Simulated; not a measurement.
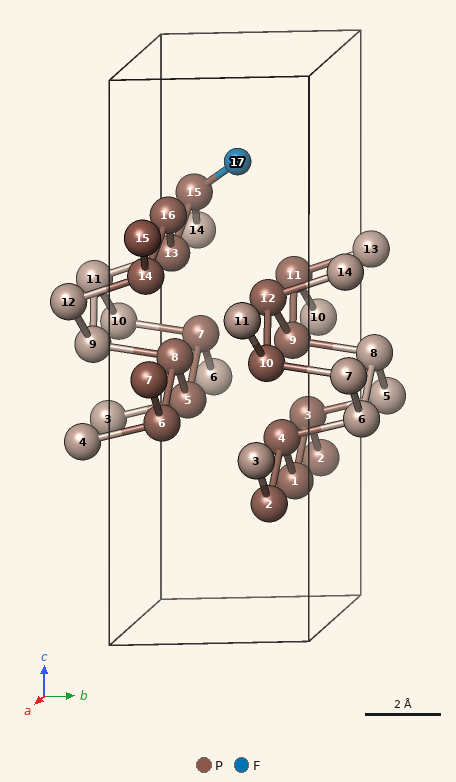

*The input geometry (ball-and-stick view of the cell of the calculation, with the vacuum cut short, seen slightly off an axis; neighbours outside the cell are drawn fainter; atoms are numbered from 1 in the order of the input). An atom can appear more than once, as a periodic image.*

**Run report: P$_{16}$F, geometry relaxation (part 1 of 2)**

P$_{16}$F (slab, 17 atoms in the cell), computed with DFT PBE+D3(BJ), scalar-relativistic, plane waves, PAW, no spin polarisation.

The structure derives from an entry of the Crystallography Open Database. The input holds or restrains some coordinates. Forces given for the steps count only the free coordinates. It belongs to a series of runs on one base structure; here: F over the place (1/4, 1/4) of the surface cell, its height relaxed. Figures and captions count atoms from 1; the log counts them from 0 in places.

## The program's output
```
Engine: dft, aarch64-unknown-linux-gnu
Pseudopotentials: kind: paw
Pseudopotential: P, paw, valence charge 5, recommended cutoff 420 eV (normal), P.paw
Pseudopotential: F, paw, valence charge 7, recommended cutoff 420 eV (normal), F.paw
Functional definition: PBE
  parameter kappa = 0.804
  parameter beta = 0.06672455060314922
  exchange = pbe_x(kappa = kappa, mu = beta*pi^2/3)
  correlation = pbe_c(beta = beta)
Crystal: 17 atoms, lattice volume = 905.272 Å³
Basis set: ecut = 420 eV, 17635 PW (Γ), exchange–correlation on 90×72×360 points (8 copies of the dense FFT grid, shifted against one another)
Bands: 61, of which v1, the nominal top of the filled ones, is band 44 counted from 1 (43 counted from 0)
Symmetry: 1 space group operations
Space group: P1 (ITA 1), of the structure as read, at distance tolerance 9.7e-5 Å
k-points: 16 of 30 (time reversal used)
Non-local potential: P, projectors of the file, l = 0: 2, l = 1: 2, l = 2: 2
Non-local potential: F, projectors of the file, l = 0: 2, l = 1: 2, l = 2: 1
PAW form: soft (Blöchl's): semilocal exchange-correlation on the pseudo side does not see the compensation charge
PAW one-centre angular grid: P, 110 points (default); XC on 64 Gauss nodes
PAW one-centre angular grid: F, 110 points (default); XC on 64 Gauss nodes
Initial density: superposition of atomic densities (neutral atoms: chi_scale 0, normalization atom), corrected by the library's trained network
Initial wavefunctions: pseudopotential atomic-orbital guess
Functional: x = pbe(κ = 0.804, μ = 0.2195149727645171), c = pbe(β = 0.06672455060314922)
SCF iter   1: F=—  HF=-12900.013570 eV  |F-HF|=—  |Δ(HF+E_count)|=         —  Δρ=3.44e-3  dr2=2.02e-1  ethr=1.77e-3  p=0.035 e·Å  D=6.97e-3 V/Å  ΔV_dip=-0.19 eV  dr2_dipole=8.69e-3  V_vac-E_F(+/−)=5.40/5.58 eV  ⟨swp⟩=11.2  Hψ=6501  notcnv=0  defer=8
efield: sawtooth ramp at fractional position 0.9546 (placed from the atoms, in the widest stretch of the axis that holds none; the zero of the levels goes with the place), width 0.0400; the density the first Hamiltonian is built on has a dipole p = 0.035 e·Å; the dipole correction subtracts the counter field D = 6.97e-3 V/Å, which shifts the + side's vacuum level by -0.19 eV against the − side's; the planar-averaged density in the ramp window peaks in size at 1.0e-6 e/Å³
preconditioner: auto → LDOS  [metal: Δε(μ)=0.015 eV  Ē_g=8.811 eV  σ=0.100 eV  W_gap=0.08  n_scr=90 (ndim 8)  ℏωp=11.4 eV  f_vac=0.601  D(μ)=7.27/eV (n_scr^D=20)  β→1.0]
SCF iter   2: F=—  HF=-12899.989659 eV  |F-HF|=—  |Δ(HF+E_count)|=   2.39e-2  Δρ=2.10e-3  dr2=9.30e-2  ethr=2.32e-4  p=-0.002 e·Å  D=-4.57e-4 V/Å  ΔV_dip=0.01 eV  dr2_dipole=4.04e-3  V_vac-E_F(+/−)=5.24/5.23 eV  ⟨swp⟩=2.0  Hψ=1864  notcnv=0  defer=138
SCF iter   3: F=—  HF=-12899.972449 eV  |F-HF|=—  |Δ(HF+E_count)|=   1.72e-2  Δρ=6.54e-4  dr2=9.92e-3  ethr=1.07e-4  p=0.011 e·Å  D=2.23e-3 V/Å  ΔV_dip=-0.06 eV  dr2_dipole=4.10e-5  V_vac-E_F(+/−)=5.22/5.28 eV  ⟨swp⟩=2.0  Hψ=1409  notcnv=0  defer=138
SCF iter   4: F=—  HF=-12899.970800 eV  |F-HF|=—  |Δ(HF+E_count)|=   1.65e-3  Δρ=2.53e-4  dr2=1.38e-3  ethr=1.14e-5  p=0.008 e·Å  D=1.59e-3 V/Å  ΔV_dip=-0.04 eV  dr2_dipole=7.02e-7  V_vac-E_F(+/−)=5.20/5.24 eV  ⟨swp⟩=2.4  Hψ=1805  notcnv=0  defer=17
SCF iter   5: F=—  HF=-12899.970704 eV  |F-HF|=—  |Δ(HF+E_count)|=   9.61e-5  Δρ=1.12e-4  dr2=2.45e-4  ethr=1.59e-6  p=0.006 e·Å  D=1.25e-3 V/Å  ΔV_dip=-0.03 eV  dr2_dipole=6.98e-6  V_vac-E_F(+/−)=5.19/5.22 eV  ⟨swp⟩=2.1  Hψ=1363  notcnv=0  defer=17
SCF iter   6: F=—  HF=-12899.970702 eV  |F-HF|=—  |Δ(HF+E_count)|=   1.72e-6  Δρ=4.63e-5  dr2=5.00e-5  ethr=2.81e-7  p=0.006 e·Å  D=1.15e-3 V/Å  ΔV_dip=-0.03 eV  dr2_dipole=2.82e-6  V_vac-E_F(+/−)=5.19/5.22 eV  ⟨swp⟩=2.2  Hψ=1463  notcnv=0  defer=17
SCF iter   7: F=-12899.970695 eV  HF=-12899.970700 eV  |F-HF|=4.93e-6  |Δ(HF+E_count)|=   1.89e-6  Δρ=1.90e-5  dr2=9.04e-6  ethr=1.15e-8  p=0.006 e·Å  D=1.13e-3 V/Å  ΔV_dip=-0.03 eV  dr2_dipole=5.04e-7  V_vac-E_F(+/−)=5.19/5.22 eV  ⟨swp⟩=22.2  Hψ=11773  notcnv=0
SCF 1 converged in 7 iterations: F = -12899.970695 eV  dr2 = 9.04e-6
  greatest PAW one-centre occupation: 0.935 electrons in one spin orbital (limit 2), on the F atom at site 16 (counted from 0), in its partial waves of l = 0
relax step   1: F+E_penalty+E_count = -12899.97069538 eV  Δ(F+E_penalty+E_count) = +0.000e0 eV  max|allowed force component| = 9.157e-1 eV/Å  Δτ_max = 0.0000 Å  (7 SCF iters, dr2 threshold 1.00e-5 eV, accepted)
Initial density: handed on by an earlier stage of this run
Initial wavefunctions: those handed on with the density
iter 1 solved again at ethr=8.77e-6 eV; its pass at ethr=3.10e-3 eV (dr2=7.63e-3 eV) is discarded
SCF iter   1: F=—  HF=-12900.000808 eV  |F-HF|=—  |Δ(HF+E_count)|=         —  Δρ=1.41e-3  dr2=7.55e-3  ethr=8.77e-6  p=0.006 e·Å  D=1.13e-3 V/Å  ΔV_dip=-0.03 eV  dr2_dipole=1.74e-3  V_vac-E_F(+/−)=5.18/5.21 eV  ⟨swp⟩=2.0  Hψ=2954  notcnv=0  defer=92
efield: sawtooth ramp at fractional position 0.9546 (handed on by an earlier solve), width 0.0400; the density the first Hamiltonian is built on has a dipole p = 0.006 e·Å; the dipole correction subtracts the counter field D = 1.13e-3 V/Å, which shifts the + side's vacuum level by -0.03 eV against the − side's; the planar-averaged density in the ramp window peaks in size at 2.8e-7 e/Å³
preconditioner: auto → LDOS  [metal: Δε(μ)=0.062 eV  Ē_g=8.830 eV  σ=0.100 eV  W_gap=0.31  n_scr=90 (ndim 8)  ℏωp=11.4 eV  f_vac=0.600  D(μ)=8.33/eV (n_scr^D=30)  β→1.0]
SCF iter   2: F=—  HF=-12900.000012 eV  |F-HF|=—  |Δ(HF+E_count)|=   7.96e-4  Δρ=3.68e-4  dr2=8.32e-4  ethr=8.67e-6  p=0.019 e·Å  D=3.84e-3 V/Å  ΔV_dip=-0.10 eV  dr2_dipole=1.09e-7  V_vac-E_F(+/−)=5.11/5.21 eV  ⟨swp⟩=2.0  Hψ=1515  notcnv=0  defer=92
SCF iter   3: F=—  HF=-12899.999790 eV  |F-HF|=—  |Δ(HF+E_count)|=   2.22e-4  Δρ=7.24e-5  dr2=1.66e-4  ethr=9.56e-7  p=0.016 e·Å  D=3.27e-3 V/Å  ΔV_dip=-0.09 eV  dr2_dipole=4.76e-5  V_vac-E_F(+/−)=5.13/5.21 eV  ⟨swp⟩=2.1  Hψ=1532  notcnv=0  defer=92
SCF iter   4: F=-12899.999782 eV  HF=-12899.999805 eV  |F-HF|=2.28e-5  |Δ(HF+E_count)|=   1.49e-5  Δρ=4.10e-5  dr2=3.19e-5  ethr=6.02e-8  p=0.017 e·Å  D=3.39e-3 V/Å  ΔV_dip=-0.09 eV  dr2_dipole=4.78e-6  V_vac-E_F(+/−)=5.12/5.21 eV  ⟨swp⟩=21.9  Hψ=12148  notcnv=0
SCF 2 converged in 4 iterations: F = -12899.999782 eV  dr2 = 3.19e-5
  Residual-converged pass: ⟨swp⟩=1.1  Hψ=1042  notcnv=0  max |occ|·‖R‖ = 7.0e-9 eV (tolerance 1.0e-8 eV)  dr2=3.19e-5  dr2_onsite=2.94e-7  max |Δocc| = 8.1e-11
relax step   2: F+E_penalty+E_count = -12899.99978232 eV  Δ(F+E_penalty+E_count) = -2.909e-2 eV  max|allowed force component| = 6.924e-1 eV/Å  Δτ_max = 0.0362 Å  (4 SCF iters, dr2 threshold 5.24e-5 eV, accepted)
SCF iter   1: F=—  HF=-12900.041572 eV  |F-HF|=—  |Δ(HF+E_count)|=         —  Δρ=4.10e-3  dr2=5.51e-2  ethr=8.14e-4  p=0.017 e·Å  D=3.39e-3 V/Å  ΔV_dip=-0.09 eV  dr2_dipole=9.62e-3  V_vac-E_F(+/−)=5.11/5.20 eV  ⟨swp⟩=3.6  Hψ=2218  notcnv=0  defer=143
efield: sawtooth ramp at fractional position 0.9546 (handed on by an earlier solve), width 0.0400; the density the first Hamiltonian is built on has a dipole p = 0.017 e·Å; the dipole correction subtracts the counter field D = 3.39e-3 V/Å, which shifts the + side's vacuum level by -0.09 eV against the − side's; the planar-averaged density in the ramp window peaks in size at 2.6e-7 e/Å³
preconditioner: auto → LDOS  [metal: Δε(μ)=0.018 eV  Ē_g=8.879 eV  σ=0.100 eV  W_gap=0.10  n_scr=90 (ndim 8)  ℏωp=11.4 eV  f_vac=0.601  D(μ)=7.97/eV (n_scr^D=30)  β→1.0]
SCF iter   2: F=—  HF=-12900.034642 eV  |F-HF|=—  |Δ(HF+E_count)|=   6.93e-3  Δρ=1.10e-3  dr2=7.28e-3  ethr=6.33e-5  p=0.055 e·Å  D=1.10e-2 V/Å  ΔV_dip=-0.29 eV  dr2_dipole=4.19e-4  V_vac-E_F(+/−)=4.92/5.21 eV  ⟨swp⟩=2.0  Hψ=1871  notcnv=0  defer=143
SCF iter   3: F=—  HF=-12900.032056 eV  |F-HF|=—  |Δ(HF+E_count)|=   2.59e-3  Δρ=2.14e-4  dr2=5.34e-4  ethr=8.37e-6  p=0.045 e·Å  D=9.04e-3 V/Å  ΔV_dip=-0.24 eV  dr2_dipole=8.14e-5  V_vac-E_F(+/−)=4.97/5.21 eV  ⟨swp⟩=2.1  Hψ=1521  notcnv=0  defer=143
SCF iter   4: F=—  HF=-12900.032017 eV  |F-HF|=—  |Δ(HF+E_count)|=   3.87e-5  Δρ=6.00e-5  dr2=6.85e-5  ethr=6.14e-7  p=0.047 e·Å  D=9.40e-3 V/Å  ΔV_dip=-0.25 eV  dr2_dipole=4.43e-7  V_vac-E_F(+/−)=4.96/5.21 eV  ⟨swp⟩=3.0  Hψ=1641  notcnv=0  defer=143
SCF iter   5: F=-12900.032002 eV  HF=-12900.032007 eV  |F-HF|=4.96e-6  |Δ(HF+E_count)|=   1.01e-5  Δρ=1.90e-5  dr2=7.93e-6  ethr=3.44e-8  p=0.047 e·Å  D=9.44e-3 V/Å  ΔV_dip=-0.25 eV  dr2_dipole=8.42e-7  V_vac-E_F(+/−)=4.96/5.21 eV  ⟨swp⟩=24.9  Hψ=12389  notcnv=0
SCF 3 converged in 5 iterations: F = -12900.032002 eV  dr2 = 7.93e-6
  greatest PAW one-centre occupation: 0.936 electrons in one spin orbital (limit 2), on the F atom at site 16 (counted from 0), in its partial waves of l = 0
relax step   3: F+E_penalty+E_count = -12900.03200230 eV  Δ(F+E_penalty+E_count) = -3.222e-2 eV  max|allowed force component| = 1.400e-1 eV/Å  Δτ_max = 0.1107 Å  (5 SCF iters, dr2 threshold 3.00e-5 eV, accepted)
SCF iter   1: F=—  HF=-12900.033433 eV  |F-HF|=—  |Δ(HF+E_count)|=         —  Δρ=6.56e-4  dr2=1.22e-3  ethr=1.63e-5  p=0.047 e·Å  D=9.44e-3 V/Å  ΔV_dip=-0.25 eV  dr2_dipole=1.30e-4  V_vac-E_F(+/−)=4.96/5.21 eV  ⟨swp⟩=2.1  Hψ=2013  notcnv=0  defer=27
efield: sawtooth ramp at fractional position 0.9546 (handed on by an earlier solve), width 0.0400; the density the first Hamiltonian is built on has a dipole p = 0.047 e·Å; the dipole correction subtracts the counter field D = 9.44e-3 V/Å, which shifts the + side's vacuum level by -0.25 eV against the − side's; the planar-averaged density in the ramp window peaks in size at 1.7e-7 e/Å³
preconditioner: auto → LDOS  [metal: Δε(μ)=0.009 eV  Ē_g=8.876 eV  σ=0.100 eV  W_gap=0.05  n_scr=90 (ndim 8)  ℏωp=11.4 eV  f_vac=0.601  D(μ)=8.04/eV (n_scr^D=30)  β→1.0]
SCF iter   2: F=—  HF=-12900.033276 eV  |F-HF|=—  |Δ(HF+E_count)|=   1.57e-4  Δρ=1.83e-4  dr2=2.02e-4  ethr=1.40e-6  p=0.042 e·Å  D=8.39e-3 V/Å  ΔV_dip=-0.22 eV  dr2_dipole=3.02e-6  V_vac-E_F(+/−)=4.99/5.21 eV  ⟨swp⟩=2.0  Hψ=1824  notcnv=0  defer=30
SCF iter   3: F=—  HF=-12900.033199 eV  |F-HF|=—  |Δ(HF+E_count)|=   7.75e-5  Δρ=2.91e-5  dr2=7.77e-6  ethr=2.32e-7  p=0.043 e·Å  D=8.68e-3 V/Å  ΔV_dip=-0.23 eV  dr2_dipole=9.50e-7  V_vac-E_F(+/−)=4.98/5.21 eV  ⟨swp⟩=2.1  Hψ=1531  notcnv=0  defer=30
SCF iter   4: F=-12900.033201 eV  HF=-12900.033201 eV  |F-HF|=1.07e-7  |Δ(HF+E_count)|=   2.43e-6  Δρ=6.87e-6  dr2=1.01e-6  ethr=1.41e-9  p=0.043 e·Å  D=8.62e-3 V/Å  ΔV_dip=-0.23 eV  dr2_dipole=3.59e-8  V_vac-E_F(+/−)=4.98/5.21 eV  ⟨swp⟩=21.3  Hψ=11559  notcnv=0
SCF 4 converged in 4 iterations: F = -12900.033201 eV  dr2 = 1.01e-6
relax step   4: F+E_penalty+E_count = -12900.03320127 eV  Δ(F+E_penalty+E_count) = -1.199e-3 eV  max|allowed force component| = 4.931e-3 eV/Å  Δτ_max = 0.0178 Å  (4 SCF iters, dr2 threshold 1.23e-6 eV, accepted)
iter 1 solved again at ethr=1.14e-9 eV; its pass at ethr=3.10e-3 eV (dr2=9.95e-7 eV) is discarded
SCF iter   1: F=—  HF=-12900.033185 eV  |F-HF|=—  |Δ(HF+E_count)|=         —  Δρ=6.88e-6  dr2=9.96e-7  ethr=1.14e-9  p=0.043 e·Å  D=8.62e-3 V/Å  ΔV_dip=-0.23 eV  dr2_dipole=3.09e-8  V_vac-E_F(+/−)=4.98/5.21 eV  ⟨swp⟩=1.0  Hψ=2400  notcnv=0
efield: sawtooth ramp at fractional position 0.9546 (handed on by an earlier solve), width 0.0400; the density the first Hamiltonian is built on has a dipole p = 0.043 e·Å; the dipole correction subtracts the counter field D = 8.62e-3 V/Å, which shifts the + side's vacuum level by -0.23 eV against the − side's; the planar-averaged density in the ramp window peaks in size at 1.4e-7 e/Å³
preconditioner: auto → LDOS  [metal: Δε(μ)=0.009 eV  Ē_g=8.875 eV  σ=0.100 eV  W_gap=0.05  n_scr=90 (ndim 8)  ℏωp=11.4 eV  f_vac=0.601  D(μ)=8.05/eV (n_scr^D=30)  β→1.0]
SCF iter   2: F=—  HF=-12900.033202 eV  |F-HF|=—  |Δ(HF+E_count)|=   1.72e-5  Δρ=6.81e-6  dr2=1.08e-6  ethr=1.14e-9  p=0.043 e·Å  D=8.62e-3 V/Å  ΔV_dip=-0.23 eV  dr2_dipole=2.91e-10  V_vac-E_F(+/−)=4.98/5.21 eV  ⟨swp⟩=2.0  Hψ=1498  notcnv=0
SCF iter   3: F=-12900.033202 eV  HF=-12900.033202 eV  |F-HF|=2.00e-8  |Δ(HF+E_count)|=   1.11e-7  Δρ=1.52e-6  dr2=6.14e-8  ethr=1.15e-10  p=0.043 e·Å  D=8.62e-3 V/Å  ΔV_dip=-0.23 eV  dr2_dipole=3.43e-9  V_vac-E_F(+/−)=4.98/5.21 eV  ⟨swp⟩=11.1  Hψ=8545  notcnv=0
SCF 5 converged in 3 iterations: F = -12900.033202 eV  dr2 = 6.14e-8
relax step   5: F+E_penalty+E_count = -12900.03320183 eV  Δ(F+E_penalty+E_count) = -5.653e-7 eV  max|allowed force component| = 5.026e-3 eV/Å  Δτ_max = 0.0000 Å  (3 SCF iters, accepted)
```

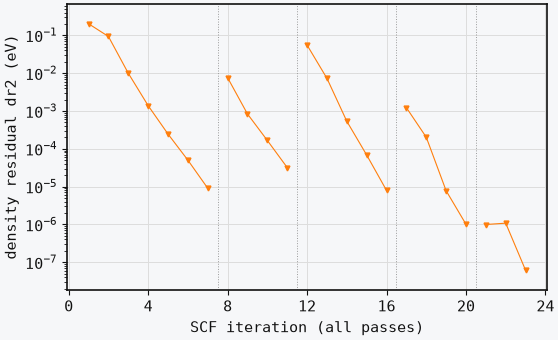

*Convergence of the self-consistent field: density residual dr2 against the SCF iteration. The dotted lines part the SCF passes of the relaxation: geometry steps, rejected trials and re-solves on a re-selected basis.*

The 5 passes take 3 to 7 iterations each, 23 in all.

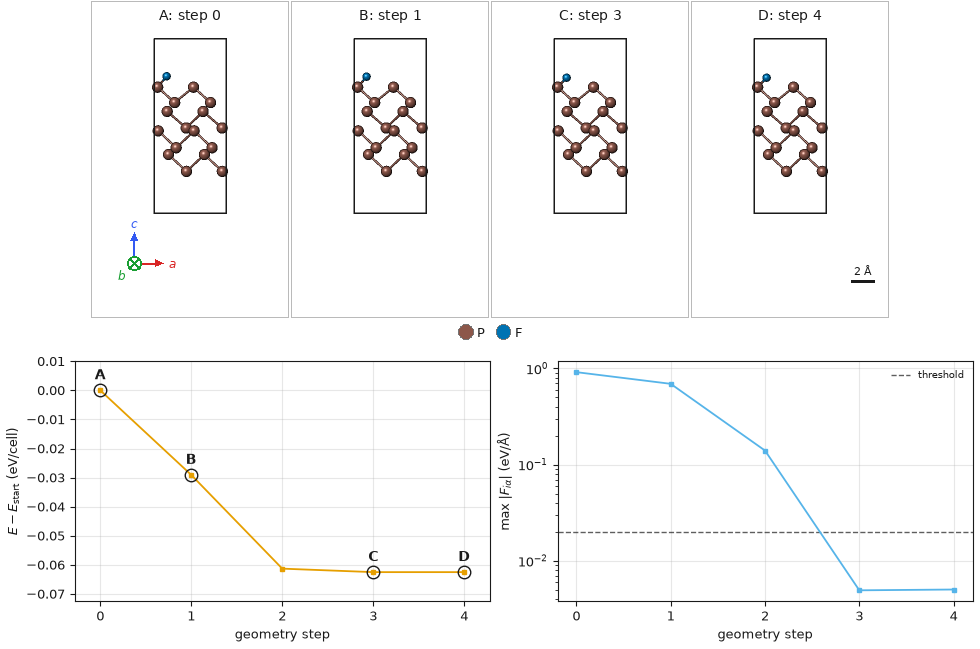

*Frames of the restrained relaxation (ball-and-stick view of the cell of the calculation, with the vacuum cut short, along the b axis) above the curves, on which the letters mark them (the first geometry is step 0 here and step 1 in the log).*

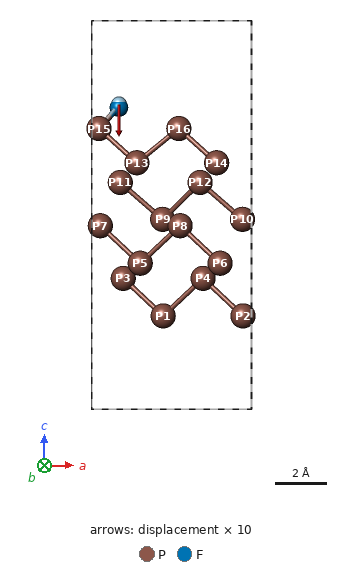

*Start (faint) and end (solid) with the displacements as red arrows, magnified 10 times (ball-and-stick view of the cell of the calculation, with the vacuum cut short, along the b axis).*

The largest move is that of F17, 0.13 Å. P stays in place. The cell stays as it was. Distances before and after: P15–F17 1.648 → 1.577 Å. Among the angles that change: P13–P15–F17 105.4° → 103.1°. The energy falls by 62.5 meV per cell of the calculation in 4 geometry steps. Largest force component: 0.92 eV/Å at the start, 0.005 eV/Å at the end. (Atoms are counted from 1 in the order of the input.)

```
WARN: The output density's exchange-correlation potential varies sharply where the density is thin. Do not read a vacuum level from v_tot or v_xc, or from such a field of the output density. On a cell that repeats whose density bears no net charge and no dipole along the vacuum's axis use v_es (v_loc + v_h of the components); under efield.dipole_correction with no amplitude use v_es + v_field, which holds any external_charges[].barrier, or the levels of the report's work_function block, which leave it out; under a non-zero efield.amplitude the vacuum is tilted and has no level; on a cell that repeats and bears such a dipole with no correction it is tilted too, and efield.dipole_correction with no amplitude gives each side of its ramp a level where efield: is served; in a cell that repeats whose density bears a net charge (total_charge, or a fill off its count) it is curved and has none; of a slab under crystal.periodic whose density bears no net charge use v_es, which has a level on each side, short of where the two are joined; of another it falls or rises all the way out and has none; of a slab beside external_charges read slab_vacuum_level instead, which it has where they leave it neutral. The grid or the basis barely resolves most such structure, and the values can differ between equally converged runs; as a rule a tighter scf.convergence.dr2_threshold does not remove it. Where the density itself ripples (under the LDA too) a higher basis.ecutwfc lessens it. The files hold the spikes' plane waves up to the density's cutoff. Files: v_tot_of_output_density and the like, and their columns of v_z.tsv (output.write_potential); v_xc_of_output_density and the like, and their columns of v_comp_z.tsv (output.write_potential_components). Measured: with its Gaussian average of σ = 0.25 Å subtracted twice, the exchange-correlation potential is over 0.1 eV at 351 of the grid points where the equally averaged density (valence and model cores) is under 1e-3 e/Å³, and 0.400 eV at the most among them, at an averaged density of 9.7e-4 e/Å³. The input density's (outcome.potential() and, of a run that writes arrays, v_tot and v_xc) is over 0.1 eV, so measured, at 352 points of its own thin density, 0.401 eV at the most. See output.write_potential in the manual, Limitations
SCF converged after 3 iterations
Free energy (F): -12900.033202 eV
Harris-Foulkes:  -12900.033202 eV  (|F-HF|=2.00e-8)
Internal energy: -12899.992970 eV  (E = F + TS)
E sigma→0 (E₀):  -12900.013086 eV
Entropy (-TS):   -0.040232 eV (-2.367 meV/atom)
Fermi energy:    -0.833163 eV
Dipole field:    D = 0.008579 V/Å  (p = 0.042919 e·Å, saw-weighted, corrected)
Work function:   Φ+ = 4.9818 eV   Φ− = 5.2111 eV
Levels:          The Fermi level and band energies are counted from a zero that moves with the ramp; work functions are not
```

The PBE+D3(BJ) relaxation behind this (17 atoms in its input) took 4.3 min of wall time on 2 threads of Arm Neoverse V2, with a peak memory of 1.4 GiB. The command was `dft run input.yaml --threads 2 --pin off --max-ram 5120MiB --backend cpu --events-out ev --progress --plain --runs-dir out`. The host was shared, and the program was a development build.
